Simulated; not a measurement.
# Optical response of Ba₂NH

Ba₂NH, trigonal, space group R3̄m (No. 166), with a = 4.026 Å and c = 20.493 Å. The program computed the response with PBE, from independent transitions between the bands, on a mesh of 14 × 14 × 14 k-points, with Gaussian lines of 0.25 eV full width.

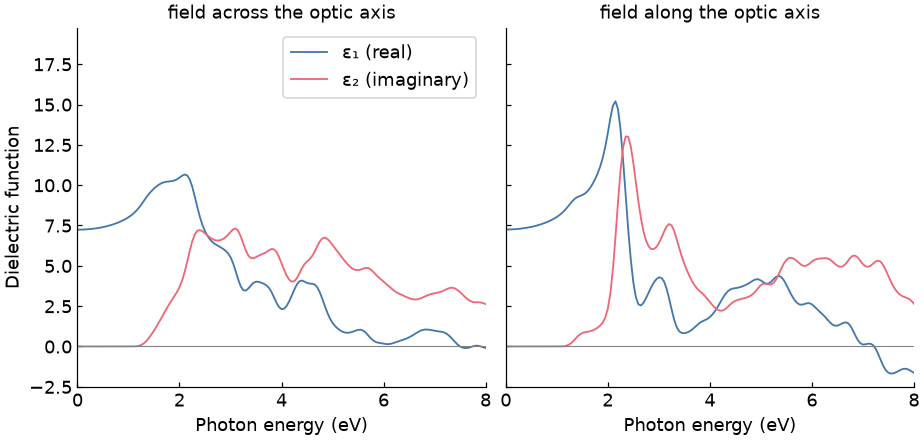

The curve of ε₁ starts from ε∞ = 7.24 with the field across the optic axis, which gives a refractive index of 2.69 for light well below the gap. ε₂ is largest at 3.1 eV (7.31) and almost as large at 2.4 eV, with further clear peaks at 3.8 and 4.8 eV. With the field along the optic axis, ε₁ starts from 7.25 (an index of 2.69). ε₂ is largest at 2.4 eV, where it reaches 13.0, with further clear peaks at 3.2 and 6.8 eV. ε₁ turns negative at 7.2 eV. The smallest vertical gap on the mesh is 1.35 eV.

The attraction between electron and hole is left out; it would move strength to lower energies. Local fields are left out too. Since PBE tends to underestimate gaps, a measured spectrum probably starts at higher energy, and what the run absorbs below the true gap is an error of the functional.

Measured cost: 4.2 min on 4 threads of Intel Xeon Platinum 8259CL at 2.50GHz (Skylake/Cascade Lake), shared host (SCF and optical response, PBE, Ba2HN, 4 atoms, k-mesh 7×7×7, cutoff 420 eV, dense mesh 14×14×14).
